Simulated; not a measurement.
# Fluorite-type ScH2, an end member of the LuH2–ScH2 series (96 atoms): cost and accuracy of settings, part 2 of 3

Aim: see how far forces, energy and pressure of fluorite-type ScH2, an end member of the LuH2–ScH2 series (96 atoms) move when the settings change, and what each change costs. A setting counts as converged where the r.m.s. difference of forces stays under 1 % of the r.m.s. force.

Kohn-Sham DFT, PBE, PAW (set soft_2), plane waves.

So far. Step 3 (Γ point alone): Forces differ from the reference by 73 meV/Å r.m.s., 53 % of their size, far over a tolerance of 1 %; the energy by +50 meV/atom and the pressure by +1.3 GPa. The setting is coarser than the default on purpose. Step 4 (Own harder PAW set (800 eV)): Forces differ from the reference by 0.14 meV/Å r.m.s., 0.10 % of their size. It took 7.6 min and 10 cycles; the reference's time can't be set against it, since the two runs asked for unlike analyses.

## Step 5: Accuracy high

The program's preset is set to high. The cutoff stays at 420 eV, so this doesn't test the plane-wave basis.

This step: Kohn-Sham DFT, PBE, PAW (set soft_2), plane waves.

Input file input.yaml:

```yaml
crystal:
  lattice:
    - [9.5664, 0.0, 0.0]
    - [0.0, 9.5664, 0.0]
    - [0.0, 0.0, 9.5664]
  atoms:
    [... the 96 atom lines of step 2 ...]
kpoints:
  mp_grid: { grid: [2, 2, 2] }
hamiltonian:
  xc: pbe
scf:
  occupations: { method: gaussian, width: 0.05 }
output:
  forces: true
  stress: true
  populations: intrinsic
  dos:
    method: { smearing: { sigma: 0.08 } }
    de: 0.1
    projected: { site_lists: { H: [H], Sc: [Sc] } }
  eigenvalues: true
accuracy: high
```

The run is started by

```console
dft run input.yaml --threads 4 --pin off --max-ram 8192MiB --backend cpu --events-out ev --progress --plain --runs-dir out
```

Numbers of over 12 decimals in the logs are rounded to 6 here.

The log of the run:

```text
[...]
Crystal: 96 atoms, lattice volume = 875.479 Å³
Basis set: ecut = 420 eV, 17071 PW (Γ), exchange–correlation on 144×144×144 points (8 copies of the dense FFT grid, shifted against one another)
Bands: 304, of which v1, the nominal top of the filled ones, is band 208 counted from 1 (207 counted from 0)
Symmetry: 1 space group operations
[...]
k-points: 8
[...]
SCF iter   1: F=—  HF=-69426.627419 eV  |F-HF|=—  |Δ(HF+E_count)|=         —  Δρ=9.36e-4  dr2=1.32e-2  ethr=1.77e-3  ⟨swp⟩=5.1  Hψ=8839  notcnv=0  defer=92
[...]
SCF iter   7: F=—  HF=-69426.626064 eV  |F-HF|=—  |Δ(HF+E_count)|=   1.05e-9  Δρ=6.03e-7  dr2=4.36e-9  ethr=1.53e-11  ⟨swp⟩=2.0  Hψ=2821  notcnv=0
SCF iter   8: F=-69426.626064 eV  HF=-69426.626064 eV  |F-HF|=2.18e-10  |Δ(HF+E_count)|=  2.62e-10  Δρ=1.54e-7  dr2=4.46e-10  ethr=1.00e-12  ⟨swp⟩=3.4  Hψ=5808  notcnv=0
SCF 1 converged in 8 iterations: F = -69426.626064 eV  dr2 = 4.46e-10
[...]
SCF converged after 8 iterations
Free energy (F): -69426.626064 eV
[...]
Internal energy: -69426.569349 eV  (E = F + TS)
E sigma→0 (E₀):  -69426.597707 eV
Entropy (-TS):   -0.056716 eV (-0.591 meV/atom)
Fermi energy:    9.084274 eV
[...]
Σ components = -69426.626064   (vs F -69426.626064, Δ=0.00e0)
--- Forces (eV/Å), atoms counted from 1 ---
  atom   1  Sc     0.07146135     0.28658099    -0.22906194
  atom   2  H      0.06661229     0.01369619    -0.03492359
  atom   3  H      0.06035720     0.01203532     0.03800802
  atom   4  Sc     0.17146999    -0.13742844     0.17763028
[...]
atom  96  H     -0.05199146     0.01077189    -0.05288847
  max |Σ_I F_I| component: 1.50e-6 eV/Å
--- Stress (GPa, compression-positive) ---
       -0.525479       0.158876       0.018195
        0.158876      -0.520693       0.114672
        0.018195       0.114672      -0.525171
  P = ⅓ Tr σ = -0.5238 GPa (-5.238 kbar)
--- Band table (eV; the first three rows and the last of 8) ---
[...]
--- intrinsic populations: 96 sites ---
  site symbol       q [e]
     0     Sc     10.4551
     1      H      1.2728
     2      H      1.2700
[...]
95      H      1.2726
  spilling = 0.000000 (of n_electrons = 416.000000)
```

Elapsed: 2.6 min, on 4 threads of Arm Neoverse N1, shared host; peak memory 5.7 GiB; 10 min of CPU time.

Forces differ from the reference by 0.019 meV/Å r.m.s., 0.014 % of their size, well within a tolerance of 1 %.

## Step 6: Functional revPBE

This functional strengthens the gradient correction of exchange, which tends to weaken binding against PBE.

This step: Kohn-Sham DFT, revPBE, PAW (set soft_2), plane waves.

input.yaml, the sections that differ from step 5:

```yaml
hamiltonian:
  xc: revpbe
output:
  forces: true
  stress: true
  populations: true
  dos:
    method: { smearing: { sigma: 0.1 } }
    de: 0.1
    projected: { site_lists: { H: [H], Sc: [Sc] } }
  eigenvalues: true
# crystal, kpoints, scf: as in step 5
# accuracy: removed
```

The log of the run:

```text
[...]
Crystal: 96 atoms, lattice volume = 875.479 Å³
Basis set: ecut = 420 eV, 17071 PW (Γ), exchange–correlation on 128×128×128 points (8 copies of the dense FFT grid, shifted against one another)
Bands: 304, of which v1, the nominal top of the filled ones, is band 208 counted from 1 (207 counted from 0)
Symmetry: 1 space group operations
[...]
k-points: 8
[...]
SCF iter   1: F=—  HF=-69526.773893 eV  |F-HF|=—  |Δ(HF+E_count)|=         —  Δρ=2.33e-3  dr2=3.54e-2  ethr=1.77e-3  ⟨swp⟩=5.2  Hψ=8865  notcnv=0  defer=93
[...]
SCF iter   6: F=—  HF=-69526.775156 eV  |F-HF|=—  |Δ(HF+E_count)|=   5.39e-7  Δρ=3.86e-6  dr2=1.29e-7  ethr=9.83e-10  ⟨swp⟩=2.0  Hψ=2387  notcnv=0  defer=194
SCF iter   7: F=-69526.775156 eV  HF=-69526.775156 eV  |F-HF|=3.91e-9  |Δ(HF+E_count)|=   4.05e-8  Δρ=7.90e-7  dr2=8.37e-9  ethr=2.40e-11  ⟨swp⟩=8.5  Hψ=9863  notcnv=0
SCF 1 converged in 7 iterations: F = -69526.775156 eV  dr2 = 8.37e-9
[...]
SCF converged after 7 iterations
Free energy (F): -69526.775156 eV
[...]
Internal energy: -69526.718449 eV  (E = F + TS)
E sigma→0 (E₀):  -69526.746802 eV
Entropy (-TS):   -0.056707 eV (-0.591 meV/atom)
Fermi energy:    9.176537 eV
[...]
Σ components = -69526.775156   (vs F -69526.775156, Δ=0.00e0)
--- Forces (eV/Å), atoms counted from 1 ---
  atom   1  Sc     0.07137874     0.28841550    -0.23127811
  atom   2  H      0.06750993     0.01359900    -0.03542871
  atom   3  H      0.06116506     0.01271931     0.03742887
  atom   4  Sc     0.17224099    -0.13951057     0.17853071
[...]
atom  96  H     -0.05208600     0.01073810    -0.05358334
  max |Σ_I F_I| component: 4.85e-6 eV/Å
--- Stress (GPa, compression-positive) ---
        1.258055       0.159617       0.018473
        0.159617       1.262741       0.115123
        0.018473       0.115123       1.258419
  P = ⅓ Tr σ = 1.2597 GPa (12.597 kbar)
--- Band table (eV; the first three rows and the last of 8) ---
[...]
--- Löwdin populations: 96 sites ---
  site symbol       q [e]
     0     Sc     10.3954
     1      H      1.2725
     2      H      1.2698
[...]
95      H      1.2724
  spilling = 0.004648 (of n_electrons = 416.000000)
```

Run time: 2.5 min. Hardware: 4 threads; peak memory 5.6 GiB; 9.7 min of CPU time.

Forces differ from the reference by 0.91 meV/Å r.m.s., 0.67 % of their size; the pressure by +1.8 GPa.

## Step 7: Cutoff 250 eV

A lower cutoff means fewer plane waves; the question is what that does to the forces. It goes from 420 to 250 eV.

This step: Kohn-Sham DFT, PBE, PAW (set soft_2), plane waves.

input.yaml, the sections that differ from step 6:

```yaml
hamiltonian:
  xc: pbe
output:
  forces: true
  stress: true
  populations: intrinsic
  dos:
    method: { smearing: { sigma: 0.15 } }
    de: 0.1
    projected: { site_lists: { H: [H], Sc: [Sc] } }
  eigenvalues: true
basis:
  ecutwfc: "250 eV"
# crystal, kpoints, scf: as in step 6
```

The log of the run:

```text
Warning: basis.ecutwfc = 250 eV is below the records' recommended 420 eV, and the density's cutoff is lower with it unless basis.ecutrho_ratio is high enough to keep the records' density cutoff: compare with a run at a higher cutoff
[...]
Crystal: 96 atoms, lattice volume = 875.479 Å³
Basis set: ecut = 250 eV, 7881 PW (Γ), exchange–correlation on 100×100×100 points (8 copies of the dense FFT grid, shifted against one another)
Bands: 304, of which v1, the nominal top of the filled ones, is band 208 counted from 1 (207 counted from 0)
Symmetry: 1 space group operations
[...]
k-points: 8
[...]
SCF iter   1: F=—  HF=-69412.226938 eV  |F-HF|=—  |Δ(HF+E_count)|=         —  Δρ=1.18e-2  dr2=3.07e-1  ethr=1.77e-3  ⟨swp⟩=4.8  Hψ=8774  notcnv=0  defer=81
[...]
SCF iter   7: F=-69412.256230 eV  HF=-69412.256230 eV  |F-HF|=2.34e-8  |Δ(HF+E_count)|=   8.72e-8  Δρ=1.77e-6  dr2=3.58e-8  ethr=2.40e-11  ⟨swp⟩=9.0  Hψ=9708  notcnv=0
SCF 1 converged in 7 iterations: F = -69412.256230 eV  dr2 = 3.58e-8
[...]
SCF converged after 7 iterations
Free energy (F): -69412.256230 eV
[...]
Internal energy: -69412.199218 eV  (E = F + TS)
E sigma→0 (E₀):  -69412.227724 eV
Entropy (-TS):   -0.057012 eV (-0.594 meV/atom)
Fermi energy:    9.087101 eV
[...]
--- Forces (eV/Å), atoms counted from 1 ---
  atom   1  Sc     0.06681645     0.27341333    -0.21711073
  atom   2  H      0.06492334     0.01249104    -0.03291326
  atom   3  H      0.05845026     0.01093920     0.03565082
  atom   4  Sc     0.16433079    -0.13379277     0.16844822
  atom   5  H     -0.06332293    -0.10339335     0.09230261
  atom   6  H     -0.05019905     0.04062351    -0.07173756
  atom   7  Sc     0.23949364     0.11063359    -0.04426363
  atom   8  H      0.08042487    -0.16070838     0.08656622
  atom   9  H     -0.01330473    -0.05056024    -0.15360125
  atom  10  Sc     0.03816336    -0.24389938     0.15191421
  atom  11  H     -0.10325351    -0.01732216     0.06698153
  atom  12  H     -0.01652352    -0.13740895    -0.02882171
  atom  13  Sc    -0.22480318    -0.04853226    -0.10355711
  atom  14  H      0.19620633     0.09971531     0.03625269
[...]
atom  95  H      0.08170903    -0.00489113     0.01631482
  atom  96  H     -0.04977968     0.01015619    -0.05017074
  max |Σ_I F_I| component: 1.77e-6 eV/Å
--- Stress (GPa, compression-positive) ---
        0.092757       0.150606       0.018419
        0.150606       0.100040       0.109098
        0.018419       0.109098       0.095732
  P = ⅓ Tr σ = 0.0962 GPa (0.962 kbar)
--- Band table (eV; the first three rows and the last of 8) ---
[...]
--- intrinsic populations: 96 sites ---
  site symbol       q [e]
     0     Sc     10.4616
     1      H      1.2695
     2      H      1.2668
[...]
95      H      1.2694
  spilling = -0.000000 (of n_electrons = 416.000000)
```

Wall time 76 s (4 threads); peak memory 3 GiB.

The program notes that the cutoff lies under the one recommended for these potentials.

Forces differ from the reference by 6.5 meV/Å r.m.s., 4.8 % of their size, over a tolerance of 1 %; the energy by +150 meV/atom and the pressure by +0.62 GPa. The setting is coarser than the default on purpose.

## Step 8: Functional PBEsol

PBEsol restores the gradient expansion of exchange for slowly varying densities and usually gives shorter bonds in solids than PBE.

This step: Kohn-Sham DFT, PBEsol, PAW (set soft_2), plane waves.

input.yaml, the sections that differ from step 7:

```yaml
hamiltonian:
  xc: pbesol
output:
  forces: true
  stress: true
  populations: true
  dos:
    method: { smearing: { sigma: 0.08 } }
    de: 0.1
    projected: { site_lists: { H: [H], Sc: [Sc] } }
  eigenvalues: true
# crystal, kpoints, scf: as in step 7
# basis: removed
```

The log of the run:

```text
[...]
Crystal: 96 atoms, lattice volume = 875.479 Å³
Basis set: ecut = 420 eV, 17071 PW (Γ), exchange–correlation on 128×128×128 points (8 copies of the dense FFT grid, shifted against one another)
Bands: 304, of which v1, the nominal top of the filled ones, is band 208 counted from 1 (207 counted from 0)
Symmetry: 1 space group operations
[...]
k-points: 8
[...]
SCF iter   1: F=—  HF=-68636.220707 eV  |F-HF|=—  |Δ(HF+E_count)|=         —  Δρ=7.84e-3  dr2=3.60e-1  ethr=1.77e-3  ⟨swp⟩=4.9  Hψ=8907  notcnv=0  defer=94
[...]
SCF iter   6: F=—  HF=-68636.085935 eV  |F-HF|=—  |Δ(HF+E_count)|=   2.09e-7  Δρ=5.56e-6  dr2=1.85e-7  ethr=1.08e-9  ⟨swp⟩=3.0  Hψ=3185  notcnv=0  defer=310
SCF iter   7: F=-68636.085935 eV  HF=-68636.085935 eV  |F-HF|=5.82e-10  |Δ(HF+E_count)|=   1.82e-8  Δρ=8.43e-7  dr2=4.90e-9  ethr=2.40e-11  ⟨swp⟩=8.8  Hψ=9799  notcnv=0
SCF 1 converged in 7 iterations: F = -68636.085935 eV  dr2 = 4.90e-9
[...]
SCF converged after 7 iterations
Free energy (F): -68636.085935 eV
[...]
Internal energy: -68636.029076 eV  (E = F + TS)
E sigma→0 (E₀):  -68636.057505 eV
Entropy (-TS):   -0.056859 eV (-0.592 meV/atom)
Fermi energy:    8.943747 eV
[...]
Σ components = -68636.085935   (vs F -68636.085935, Δ=0.00e0)
--- Forces (eV/Å), atoms counted from 1 ---
  atom   1  Sc     0.07083306     0.28485079    -0.22543190
  atom   2  H      0.06342692     0.01452523    -0.03483767
  atom   3  H      0.05826460     0.01111580     0.04001000
  atom   4  Sc     0.17182303    -0.13361367     0.17756653
[...]
atom  96  H     -0.05181801     0.01126147    -0.05144365
  max |Σ_I F_I| component: 3.46e-6 eV/Å
--- Stress (GPa, compression-positive) ---
       -3.542763       0.158872       0.018377
        0.158872      -3.537984       0.114747
        0.018377       0.114747      -3.542890
  P = ⅓ Tr σ = -3.5412 GPa (-35.412 kbar)
--- Band table (eV; the first three rows and the last of 8) ---
[...]
--- Löwdin populations: 96 sites ---
  site symbol       q [e]
     0     Sc     10.4341
     1      H      1.2508
     2      H      1.2483
[...]
95      H      1.2507
  spilling = 0.005014 (of n_electrons = 416.000000)
```

Elapsed: 2.4 min, on 4 threads; peak memory 5.6 GiB.

Forces differ from the reference by 2.0 meV/Å r.m.s., 1.4 % of their size; the pressure by -3.0 GPa.

## Step 9: Other settings

Changed here: hamiltonian.hubbard.double_counting = "amf", hamiltonian.hubbard.sites = [{"species": "Sc", "l": "d", "u_eff": 1.0}] and kpoints.mp_grid.shift = [0.5, 0.5, 0.5].

This step: Kohn-Sham DFT, PBE+U, PAW (set soft_2), plane waves.

input.yaml, the sections that differ from step 8:

```yaml
kpoints:
  mp_grid: { grid: [2, 2, 2], shift: [0.5, 0.5, 0.5] }
hamiltonian:
  xc: pbe
  hubbard: { sites: [{ species: Sc, l: d, u_eff: 1.0 }], double_counting: amf }
output:
  forces: true
  stress: true
  populations: intrinsic
  dos:
    method: { smearing: { sigma: 0.15 } }
    de: 0.1
    projected: { site_lists: { H: [H], Sc: [Sc] } }
  eigenvalues: true
# crystal, scf: as in step 8
```

The log of the run:

```text
Sc: projections on atomic orbitals take those of the free atom [Ne] 3s2 3p6 3d1 4s2, of charge +0.00 (hamiltonian.pseudopotentials.projection_atoms); the dataset's partial waves leave at most 3.7e-7 of an orbital's norm unspanned inside its sphere
H: projections on atomic orbitals take those of the free atom 1s1, of charge +0.00 (hamiltonian.pseudopotentials.projection_atoms); the dataset's partial waves leave at most 1.2e-11 of an orbital's norm unspanned inside its sphere
[...]
Crystal: 96 atoms, lattice volume = 875.479 Å³
Basis set: ecut = 420 eV, 17071 PW (Γ), exchange–correlation on 128×128×128 points (8 copies of the dense FFT grid, shifted against one another)
Bands: 304, of which v1, the nominal top of the filled ones, is band 208 counted from 1 (207 counted from 0)
Symmetry: 1 space group operations
[...]
k-points: 4 of 8 (time reversal used)
[...]
SCF iter   1: F=—  HF=-69445.622265 eV  |F-HF|=—  |Δ(HF+E_count)|=         —  Δρ=8.33e-2  dr2=5.80e1  ethr=3.10e-3  ⟨swp⟩=5.0  Hψ=4521  notcnv=0  defer=95
[...]
SCF iter  11: F=-69424.967009 eV  HF=-69424.967009 eV  |F-HF|=1.78e-9  |Δ(HF+E_count)|=   3.58e-9  Δρ=9.46e-7  dr2=8.65e-9  ethr=2.40e-11  ⟨swp⟩=10.0  Hψ=5612  notcnv=0
SCF 1 converged in 11 iterations: F = -69424.967009 eV  dr2 = 8.65e-9
[...]
SCF converged after 11 iterations
Free energy (F): -69424.967009 eV
[...]
Internal energy: -69424.758606 eV  (E = F + TS)
E sigma→0 (E₀):  -69424.862808 eV
Entropy (-TS):   -0.208403 eV (-2.171 meV/atom)
Fermi energy:    9.280962 eV
[...]
DFT+U double counting: amf (around mean field; hamiltonian.hubbard.double_counting)
--- Forces (eV/Å), atoms counted from 1 ---
  atom   1  Sc    -0.00308829     0.30400358    -0.11949707
  atom   2  H      0.07664716     0.01296786    -0.04899036
  atom   3  H      0.06005709     0.02553365     0.02282158
  atom   4  Sc     0.17596665    -0.13770606     0.12336515
  atom   5  H     -0.06986742    -0.10972225     0.09794014
  atom   6  H     -0.04499478     0.04484042    -0.08067746
  atom   7  Sc     0.22421397     0.02974389     0.02306317
  atom   8  H      0.07859236    -0.15693604     0.06140697
  atom   9  H     -0.00974886    -0.05814461    -0.14218572
  atom  10  Sc    -0.04984553    -0.24488964     0.13290253
  atom  11  H     -0.08187431    -0.02844277     0.06929387
  atom  12  H     -0.02615322    -0.12052189    -0.01486230
  atom  13  Sc    -0.15481589    -0.09698002    -0.20229858
  atom  14  H      0.17986186     0.10169669     0.03575515
[...]
atom  95  H      0.06836848     0.00171755     0.02243830
  atom  96  H     -0.03314802     0.00820984    -0.03853140
  max |Σ_I F_I| component: 2.45e-6 eV/Å
--- Stress (GPa, compression-positive) ---
       -0.059892       0.149536       0.004902
        0.149536      -0.034917       0.103641
        0.004902       0.103641      -0.030662
  P = ⅓ Tr σ = -0.0418 GPa (-0.418 kbar)
--- Band table (eV) ---
[...]
Occupation matrices written to <dir>
--- intrinsic populations: 96 sites ---
  site symbol       q [e]
     0     Sc     10.4507
     1      H      1.2746
     2      H      1.2718
[...]
95      H      1.2739
  spilling = -0.000000 (of n_electrons = 416.000000)
```

The job ended after 3.2 min (4 threads; peak memory 5 GiB).

Notices of the run: filled band counts differ across k points.

Forces differ from the reference by 43 meV/Å r.m.s., 31 % of their size; the pressure by +0.48 GPa. The model changes along with numerical settings, so these numbers mix the two.

## Step 10: All settings compared

Each row is set against the plane-wave reference (Kohn-Sham DFT, PBE, PAW (set soft_2), plane waves; r.m.s. force component 0.136 eV/Å). Energies are set beside the reference only for runs with its functional, potentials and electron count. The program adds a Pulay correction for the finite basis to its stress, so pressure follows the cutoff otherwise than in a code without one. Times are for 4 threads of Arm Neoverse N1, shared host. The reference's time includes ELF and grids, which some other runs skip.

| run | Δ force, r.m.s. (meV/Å) | share of r.m.s. force (%) | Δ energy (meV/atom) | Δ pressure (GPa) | cycles | time | host memory (GiB) |
| --- | --- | --- | --- | --- | --- | --- | --- |
| reference | - | - | - | - | 6 | 2.6 min | 5.6 |
| Γ point alone | 72.5 | 53.4 | 49.6 | 1.28 | 7 | 15 s | 1.1 |
| own harder PAW set (800 eV) | 0.137 | 0.101 | - | 0.007 | 10 | 7.6 min | 5.9 |
| accuracy high | 0.019 | 0.0141 | 0 | 0 | 8 | 2.6 min | 5.7 |
| functional revPBE | 0.909 | 0.670 | - | 1.78 | 7 | 2.5 min | 5.6 |
| cutoff 250 eV | 6.49 | 4.78 | 150 | 0.62 | 7 | 76 s | 3.0 |
| functional PBEsol | 1.96 | 1.44 | - | -3.02 | 7 | 2.4 min | 5.6 |
| hamiltonian.hubbard.double_counting = "amf", hamiltonian.hubbard.sites = [{"species": "Sc", "l": "d", "u_eff": 1.0}] and kpoints.mp_grid.shift = [0.5, 0.5, 0.5] | 42.8 | 31.5 | - | 0.482 | 11 | 3.2 min | 5 |

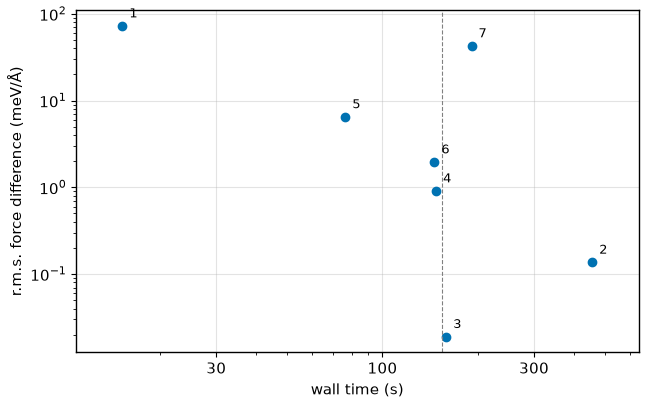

Force difference from the reference against wall time; the dashed line marks the reference's time. Points: 1 Γ point alone; 2 own harder PAW set (800 eV); 3 accuracy high; 4 functional revPBE; 5 cutoff 250 eV; 6 functional PBEsol; 7 hamiltonian.hubbard.double_counting = "amf", hamiltonian.hubbard.sites = [{"species": "Sc", "l": "d", "u_eff": 1.0}] and kpoints.mp_grid.shift = [0.5, 0.5, 0.5].

(Continued in part 3 of 3.)

[Logs are printed without paths, hosts, clocks, repeated set-up lines and the standing remarks that a program may print on its own settings, such as how far it seeks lower states.]

[Hosts, paths, dates, database ids (printed as entryN), source tags and the programs' standing remarks are cut or masked in the printed files.]
